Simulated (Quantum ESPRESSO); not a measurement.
# The (001) face of hcp Ru (6-atom slab): surface electronic structure, part 2 of 3

Wanted: the bands by layer, the work function or ionisation potential, and valence spectra of the (001) face of hcp Ru (6-atom slab).

From the literature, measured:
- Core-level shift, Ru 3d5/2 first-layer atoms (RuS1) relative to bulk: -390 meV (high-resolution XPS; clean Ru(0001) single crystal; 300 K). “Photoemission Investigation of Oxygen Intercalated Epitaxial Graphene on Ru(0001)”, 2018, arxiv:1802.00075.
- Core-level shift, Ru 3d5/2 second-layer atom S2 relative to bulk, clean surface: 133 meV (high-resolution XPS; clean single-crystal surface). “O- and H- induced surface core level shifts on Ru(0001): Prevalence of the additivity rule”, 2008, arxiv:0810.2977.
- Band energy, upward dispersing band B around Gamma relative to Fermi level: -6 eV (ARPES, 40 eV photons; clean single-crystal surface; 300 K; Rounded band position; surface has residual carbon contamination). “Electronic band structure of ultimately thin silicon oxide on Ru(0001)”, 2019, arxiv:1902.04514.

Quantum ESPRESSO 7.5; DFT, PBEsol, plane waves, ultrasoft GBRV pseudopotentials, scalar-relativistic.

So far: The starting structure; Relaxing the atoms.

### 3. Self-consistent run

The self-consistent run comes first.

scf.in

```
&control
  calculation = 'scf'
  prefix = 'pes'
  outdir = './tmp'
  pseudo_dir = './pp'
  tprnfor = .true.
/
&system
  ibrav = 0
  nat = 6
  ntyp = 1
  ecutwfc = 40.0
  ecutrho = 200.0
  occupations = 'smearing'
  nbnd = 56
  smearing = 'fd'
  degauss = 0.00367
/
&electrons
  conv_thr = 3.6e-08
  mixing_beta = 0.3
  electron_maxstep = 120
  mixing_mode = 'local-TF'
/
ATOMIC_SPECIES
Ru 101.0700 ru_pbesol_v1.2.uspp.F.UPF
CELL_PARAMETERS angstrom
 2.706000040 0.000000000 0.000000000
 1.353000020 2.343463690 0.000000000
 0.000000000 0.000000000 24.702230120
ATOMIC_POSITIONS crystal
Ru 0.000000000 0.000000000 0.711227360
Ru 0.666666670 0.666666670 0.628924810
Ru 0.000000000 0.000000000 0.543324960
Ru 0.666666670 0.666666670 0.456675040
Ru 0.000000000 0.000000000 0.371075190
Ru 0.666666670 0.666666670 0.288772640
K_POINTS automatic
18 18 1 0 0 0
```

On the command line:

```
$ OMP_NUM_THREADS=1 mpirun -n 4 pw.x -nk 4 -in scf.in > scf.out
```

What it wrote:

```text
[banner, memory and clock lines left out]
Program PWSCF v.7.5 starts

          URL

     Message from routine setup:
     using ibrav=0 with symmetry is DISCOURAGED, use correct ibrav instead

     G-vector sticks info

     bravais-lattice index     =            0
     lattice parameter (alat)  =       5.1136  a.u.
     unit-cell volume          =    1057.1066 (a.u.)^3
     number of atoms/cell      =            6
     number of atomic types    =            1
     number of electrons       =        96.00
     number of Kohn-Sham states=           56
     kinetic-energy cutoff     =      40.0000  Ry
     charge density cutoff     =     200.0000  Ry
     scf convergence threshold =      3.6E-08
     mixing beta               =       0.3000
     number of iterations used =            8  local-TF  mixing
     Exchange-correlation= SLA  PW   PSX  PSC
                           (   1   4  10   8   0   0   0)

     celldm(1)=   5.113599  celldm(2)=   0.000000  celldm(3)=   0.000000
     celldm(4)=   0.000000  celldm(5)=   0.000000  celldm(6)=   0.000000

     crystal axes: (cart. coord. in units of alat)
               a(1) = (   1.000000   0.000000   0.000000 )
               a(2) = (   0.500000   0.866025   0.000000 )
               a(3) = (   0.000000   0.000000   9.128688 )

     reciprocal axes: (cart. coord. in units 2 pi/alat)
               b(1) = (  1.000000 -0.577351  0.000000 )
               b(2) = (  0.000000  1.154701  0.000000 )
               b(3) = (  0.000000  0.000000  0.109545 )

     PseudoPot. # 1 for Ru read from file:
     ./pp/ru_pbesol_v1.2.uspp.F.UPF
     Pseudo is Ultrasoft + core correction, Zval = 16.0
     Generated by new atomic code, or converted to UPF format
     Using radial grid of  967 points,  6 beta functions with:
                l(1) =   0
                l(2) =   0
                l(3) =   1
                l(4) =   1
                l(5) =   2
                l(6) =   2
     Q(r) pseudized with  8 coefficients,  rinner =    1.300   1.300   1.300
                                                       1.300   1.300

     atomic species   valence    mass     pseudopotential
     Ru               16.00   101.07000     Ru( 1.00)

     12 Sym. Ops., with inversion, found ( 6 have fractional translation)

   Cartesian axes

     site n.     atom                  positions (alat units)
         1        Ru     tau(   1) = (   0.0000000   0.0000000   6.4925727  )
         2        Ru     tau(   2) = (   1.0000000   0.5773500   5.7412584  )
         3        Ru     tau(   3) = (   0.0000000   0.0000000   4.9598440  )
         4        Ru     tau(   4) = (   1.0000000   0.5773500   4.1688440  )
         5        Ru     tau(   5) = (   0.0000000   0.0000000   3.3874296  )
         6        Ru     tau(   6) = (   1.0000000   0.5773500   2.6361153  )

     number of k points=    37  Fermi-Dirac smearing, width (Ry)=  0.0037
                       cart. coord. in units 2pi/alat
        k(    1) = (   0.0000000   0.0000000   0.0000000), wk =   0.0061728
        k(    2) = (   0.0000000   0.0641501   0.0000000), wk =   0.0370370
        k(    3) = (   0.0000000   0.1283001   0.0000000), wk =   0.0370370
        k(    4) = (   0.0000000   0.1924502   0.0000000), wk =   0.0370370
        k(    5) = (   0.0000000   0.2566002   0.0000000), wk =   0.0370370
        k(    6) = (   0.0000000   0.3207503   0.0000000), wk =   0.0370370
        k(    7) = (   0.0000000   0.3849004   0.0000000), wk =   0.0370370
        k(    8) = (   0.0000000   0.4490504   0.0000000), wk =   0.0370370
        k(    9) = (   0.0000000   0.5132005   0.0000000), wk =   0.0370370
        k(   10) = (   0.0000000  -0.5773505   0.0000000), wk =   0.0185185
        k(   11) = (   0.0555556   0.0962251   0.0000000), wk =   0.0370370
        k(   12) = (   0.0555556   0.1603751   0.0000000), wk =   0.0740741
        k(   13) = (   0.0555556   0.2245252   0.0000000), wk =   0.0740741
        k(   14) = (   0.0555556   0.2886753   0.0000000), wk =   0.0740741
        k(   15) = (   0.0555556   0.3528253   0.0000000), wk =   0.0740741
        k(   16) = (   0.0555556   0.4169754   0.0000000), wk =   0.0740741
[...]
k(   30) = (   0.1666667  -0.6094256   0.0000000), wk =   0.0740741
        k(   31) = (   0.2222222   0.3849004   0.0000000), wk =   0.0370370
        k(   32) = (   0.2222222  -0.7056507   0.0000000), wk =   0.0740741
        k(   33) = (   0.2222222  -0.6415006   0.0000000), wk =   0.0740741
        k(   34) = (   0.2222222  -0.5773505   0.0000000), wk =   0.0370370
        k(   35) = (   0.2777778  -0.6735756   0.0000000), wk =   0.0370370
        k(   36) = (   0.2777778  -0.6094256   0.0000000), wk =   0.0740741
        k(   37) = (   0.3333333  -0.5773505   0.0000000), wk =   0.0123457

     Dense  grid:    50623 G-vectors     FFT dimensions: (  24,  24, 216)

     Smooth grid:    36157 G-vectors     FFT dimensions: (  24,  24, 192)

     Initial potential from superposition of free atoms

     starting charge      89.9999, renormalised to      96.0000

     negative rho (up, down):  4.687E-01 0.000E+00
     Starting wfcs are   78 randomized atomic wfcs

     per-process dynamical memory:    76.5 Mb

     Self-consistent Calculation

     iteration #  1     ecut=    40.00 Ry     beta= 0.30
     Davidson diagonalization with overlap
     ethr =  1.00E-02,  avg # of iterations =  2.2

     negative rho (up, down):  4.636E-01 0.000E+00

     total energy              =   -1166.63173690 Ry
     estimated scf accuracy    <       9.89460338 Ry

     iteration #  2     ecut=    40.00 Ry     beta= 0.30
     Davidson diagonalization with overlap
     ethr =  1.00E-02,  avg # of iterations =  1.0

     negative rho (up, down):  4.721E-01 0.000E+00

     total energy              =   -1164.13457391 Ry
     estimated scf accuracy    <       5.13678260 Ry

     iteration #  3     ecut=    40.00 Ry     beta= 0.30
     Davidson diagonalization with overlap
     ethr =  5.35E-03,  avg # of iterations =  2.2

     negative rho (up, down):  4.904E-01 0.000E+00

     total energy              =   -1165.25490717 Ry
     estimated scf accuracy    <       0.26720844 Ry

     iteration #  4     ecut=    40.00 Ry     beta= 0.30
     Davidson diagonalization with overlap
     ethr =  2.78E-04,  avg # of iterations =  3.2

     negative rho (up, down):  4.933E-01 0.000E+00

     total energy              =   -1165.30031660 Ry
     estimated scf accuracy    <       0.17314455 Ry

     iteration #  5     ecut=    40.00 Ry     beta= 0.30
     Davidson diagonalization with overlap
[...]
estimated scf accuracy    <       0.00009248 Ry

     iteration # 15     ecut=    40.00 Ry     beta= 0.30
     Davidson diagonalization with overlap
     ethr =  9.63E-08,  avg # of iterations =  1.4

     negative rho (up, down):  4.560E-01 0.000E+00

     total energy              =   -1165.30654800 Ry
     estimated scf accuracy    <       0.00000480 Ry

     iteration # 16     ecut=    40.00 Ry     beta= 0.30
     Davidson diagonalization with overlap
     ethr =  5.00E-09,  avg # of iterations =  4.5

     negative rho (up, down):  4.567E-01 0.000E+00

     total energy              =   -1165.30654571 Ry
     estimated scf accuracy    <       0.00001262 Ry

     iteration # 17     ecut=    40.00 Ry     beta= 0.30
     Davidson diagonalization with overlap
     ethr =  5.00E-09,  avg # of iterations =  3.2

     negative rho (up, down):  4.567E-01 0.000E+00

     total energy              =   -1165.30654709 Ry
     estimated scf accuracy    <       0.00000327 Ry

     iteration # 18     ecut=    40.00 Ry     beta= 0.30
     Davidson diagonalization with overlap
     ethr =  3.41E-09,  avg # of iterations =  1.2

     negative rho (up, down):  4.567E-01 0.000E+00

     total energy              =   -1165.30654684 Ry
     estimated scf accuracy    <       0.00000153 Ry

     iteration # 19     ecut=    40.00 Ry     beta= 0.30
     Davidson diagonalization with overlap
     ethr =  1.60E-09,  avg # of iterations =  1.8

     negative rho (up, down):  4.567E-01 0.000E+00

     End of self-consistent calculation

          k = 0.0000 0.0000 0.0000 (  4461 PWs)   bands (ev):

   -63.3732 -63.3690 -63.1401 -63.0415 -62.8612 -62.8611 -33.8102 -33.6997
   -33.2747 -32.9485 -32.9484 -32.9457 -32.9457 -32.8963 -32.7210 -32.7210
   -32.6863 -32.6380 -32.6380 -32.5976 -32.4438 -32.4438 -32.4438 -32.4437
     1.9555   2.6191   3.5042   3.5651   3.8729   4.0677   6.8336   6.8336
     6.9692   6.9692   7.0002   7.0002   7.1457   7.2567   7.3225   7.3225
     7.5545   7.7002   7.7002   7.8340   7.8340   7.8624   8.7090   8.7090
     9.0493   9.3222   9.3222  10.1449  10.1449  10.5271  10.7888  10.7888

          k = 0.0000 0.0642 0.0000 (  4493 PWs)   bands (ev):

   -63.3693 -63.3652 -63.1366 -63.0392 -62.8584 -62.8582 -33.8007 -33.6937
   -33.2788 -32.9936 -32.9642 -32.9549 -32.9519 -32.8807 -32.7350 -32.7271
   -32.7045 -32.6422 -32.6419 -32.6047 -32.4644 -32.4629 -32.4488 -32.4487
     2.0684   2.7273   3.6093   3.6548   3.9719   4.1786   6.7207   6.8038
     6.8429   6.9115   7.0178   7.0460   7.0745   7.1886   7.3490   7.3850
     7.4674   7.7388   7.7717   7.7906   7.9093   7.9303   8.6525   8.6764
     8.9118   9.2964   9.3176   9.9363  10.1212  10.1899  10.3072  10.7835

          k = 0.0000 0.1283 0.0000 (  4447 PWs)   bands (ev):

   -63.3582 -63.3545 -63.1264 -63.0327 -62.8502 -62.8501 -33.7731 -33.6767
   -33.2958 -33.0833 -33.0134 -32.9732 -32.9697 -32.8886 -32.7641 -32.7563
[...]
k = 0.0000 0.1925 0.0000 (  4463 PWs)   bands (ev):

[...]
k = 0.0000 0.2566 0.0000 (  4511 PWs)   bands (ev):

[...]
k = 0.0000 0.3208 0.0000 (  4541 PWs)   bands (ev):

[...]
k = 0.0000 0.3849 0.0000 (  4537 PWs)   bands (ev):

[...]
k = 0.0000 0.4491 0.0000 (  4547 PWs)   bands (ev):

[...]
k = 0.0000 0.5132 0.0000 (  4537 PWs)   bands (ev):

[...]
k = 0.0000-0.5774 0.0000 (  4522 PWs)   bands (ev):

[...]
k = 0.0556 0.0962 0.0000 (  4459 PWs)   bands (ev):

[...]
k = 0.0556 0.1604 0.0000 (  4461 PWs)   bands (ev):

[...]
k = 0.0556 0.2245 0.0000 (  4486 PWs)   bands (ev):

[...]
k = 0.0556 0.2887 0.0000 (  4504 PWs)   bands (ev):

[...]
k = 0.0556 0.3528 0.0000 (  4522 PWs)   bands (ev):

[...]
k = 0.0556 0.4170 0.0000 (  4527 PWs)   bands (ev):

[...]
k = 0.0556 0.4811 0.0000 (  4535 PWs)   bands (ev):

[...]
k = 0.0556-0.6094 0.0000 (  4534 PWs)   bands (ev):

[...]
k = 0.1111 0.1925 0.0000 (  4483 PWs)   bands (ev):

[...]
k = 0.1111 0.2566 0.0000 (  4498 PWs)   bands (ev):

[...]
k = 0.1111 0.3208 0.0000 (  4518 PWs)   bands (ev):

[...]
k = 0.1111 0.3849 0.0000 (  4533 PWs)   bands (ev):

[...]
k = 0.1111 0.4491 0.0000 (  4539 PWs)   bands (ev):

[...]
k = 0.1111-0.6415 0.0000 (  4537 PWs)   bands (ev):

[...]
k = 0.1111-0.5774 0.0000 (  4530 PWs)   bands (ev):

[...]
k = 0.1667 0.2887 0.0000 (  4515 PWs)   bands (ev):

[...]
k = 0.1667 0.3528 0.0000 (  4519 PWs)   bands (ev):

[...]
k = 0.1667 0.4170 0.0000 (  4525 PWs)   bands (ev):

[...]
k = 0.1667-0.6736 0.0000 (  4532 PWs)   bands (ev):

[...]
k = 0.1667-0.6094 0.0000 (  4525 PWs)   bands (ev):

[...]
k = 0.2222 0.3849 0.0000 (  4521 PWs)   bands (ev):

[...]
k = 0.2222-0.7057 0.0000 (  4525 PWs)   bands (ev):

[...]
k = 0.2222-0.6415 0.0000 (  4517 PWs)   bands (ev):

[...]
k = 0.2222-0.5774 0.0000 (  4529 PWs)   bands (ev):

[...]
k = 0.2778-0.6736 0.0000 (  4523 PWs)   bands (ev):

[...]
k = 0.2778-0.6094 0.0000 (  4510 PWs)   bands (ev):

[...]
10.5425  10.7988  11.0587  11.1070  11.2894  11.3152  15.9762  16.4955

          k = 0.3333-0.5774 0.0000 (  4491 PWs)   bands (ev):

   -63.2271 -63.2271 -62.9827 -62.9827 -62.7543 -62.7543 -33.6024 -33.6024
   -33.5251 -33.5133 -33.5133 -33.5081 -33.2594 -33.2138 -33.2138 -33.0946
   -32.9328 -32.9305 -32.9185 -32.9185 -32.8076 -32.8076 -32.7128 -32.7128
     4.2297   4.6376   5.0973   5.0973   5.2739   5.2739   5.4183   5.7650
     5.7650   5.8064   5.9719   6.9537   6.9537   7.1767   7.1767   7.6172
     7.6557   7.6715   7.6715   8.6582   8.7059   9.0666  10.0966  10.5610
    10.5610  10.9788  10.9789  11.0231  11.1012  11.1012  17.1711  17.1711

     the Fermi energy is     9.9066 ev

!    total energy              =   -1165.30654702 Ry
     estimated scf accuracy    <       0.00000001 Ry
     smearing contrib. (-TS)   =      -0.00380758 Ry
     internal energy E=F+TS    =   -1165.30273944 Ry

     The total energy is F=E-TS. E is the sum of the following terms:
     one-electron contribution =   -9934.16974812 Ry
     hartree contribution      =    4989.39299378 Ry
     xc contribution           =    -154.46728966 Ry
     ewald contribution        =    3933.94130455 Ry

     convergence has been achieved in  19 iterations

     negative rho (up, down):  4.567E-01 0.000E+00

     Forces acting on atoms (cartesian axes, Ry/au):

     atom    1 type  1   force =     0.00000000    0.00000000   -0.00174672
     atom    2 type  1   force =    -0.00000000    0.00000000    0.00229751
     atom    3 type  1   force =     0.00000000   -0.00000000    0.00071241
     atom    4 type  1   force =     0.00000000    0.00000000   -0.00071241
     atom    5 type  1   force =     0.00000000   -0.00000000   -0.00229751
     atom    6 type  1   force =     0.00000000    0.00000000    0.00174672

     Total force =     0.004204     Total SCF correction =     0.000546
     SCF correction compared to forces is large: reduce conv_thr to get better values

     XML data file, charge density, pseudopotentials, collected wavefunctions

                                        0.00s GPU  (     751 calls)
```

The job ended after 81 s (4 MPI ranks of Arm Neoverse V2, shared host; 5.4 min of CPU time).

This step gave:

| Property | Result |
| --- | --- |
| free energy | -15854.8033 eV |
| Fermi energy | 9.907 eV |

### 4. Planar potential and vacuum level

pp.x writes the bare plus Hartree potential and average.x takes its planar mean, whose flat part in the vacuum is the vacuum level.

pp.in

```
&inputpp
  prefix = 'pes'
  outdir = './tmp'
  filplot = 'v.dat'
  plot_num = 11
/
```

average.in

```
1
v.dat
1.0
400
3
3.779
```

On the command line:

```
$ OMP_NUM_THREADS=1 pp.x -in pp.in > pp.out
$ OMP_NUM_THREADS=1 average.x < average.in > average.out
```

What it wrote:

```text
[banner, memory and clock lines left out]
Program POST-PROC v.7.5 starts

          URL

     ./tmp/pes.save/

     IMPORTANT: XC functional enforced from input :
     Exchange-correlation= PBESOL
                           (   1   4  10   8   0   0   0)
     Any further DFT definition will be discarded
     Please, verify this is what you really want

     G-vector sticks info

     negative rho (up, down):  4.567E-01 0.000E+00

     Calling punch_plot, plot_num =  11
     Writing data to file  v.dat
     Message from routine chdens:
     namelist plot not found or invalid, exiting
```

Wall time 1.4 s (1 MPI rank).

This step gave:

| Item | Value |
| --- | --- |
| work function, upper face | 5.141 eV |
| work function, lower face | 5.141 eV |

The planar mean, electrostatic potential oscillates, so the rows of the table below give means over windows of 2.1 Å about each position, cut where the curve ends. Its maxima inside the range that stand out by 2 % of the span (Å: eV): 8.2: -2.90, 10.3: -2.15, 12.4: -1.80, 14.5: -2.15, 16.6: -2.90. Its minima: 7.2: -48.4, 9.1: -48.9, 11.3: -48.7, 13.4: -48.7, 15.6: -48.9, 17.5: -48.4.

From the Fermi level. Table of planar mean, electrostatic potential by z; means over each step:

```
z (Å)  planar mean, electrostatic potential (eV)
 1.05                                       5.14
 3.15                                       5.13
 5.25                                       3.68
 7.35                                      -20.4
 9.45                                      -20.6
11.55                                      -20.3
13.65                                      -20.4
15.75                                      -20.8
17.85                                      -19.4
19.95                                       4.73
22.05                                       5.14
24.15                                       5.14
```

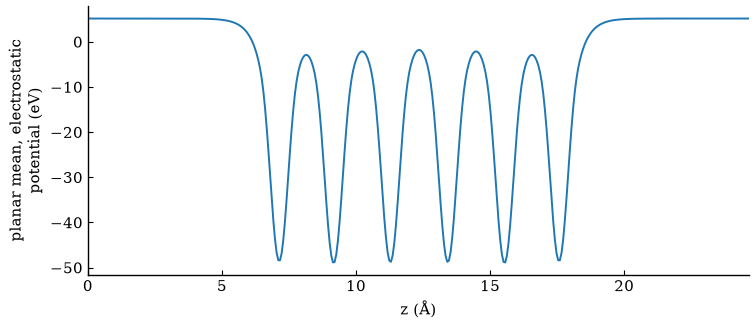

Planar mean, electrostatic potential against z.

[end of part 2 of 3]

[Logs are printed without paths, hosts, clocks, repeated set-up lines and the standing remarks that a program may print on its own settings, such as how far it seeks lower states.]

[Hosts, paths, dates, database ids (printed as entryN), source tags and the programs' standing remarks are cut or masked in the printed files.]

[Maps of the electrostatic potential energy from the unnamed code leave out the sawtooth potential of an applied field or a dipole correction, so their vacuum need not be flat; work functions include it.]
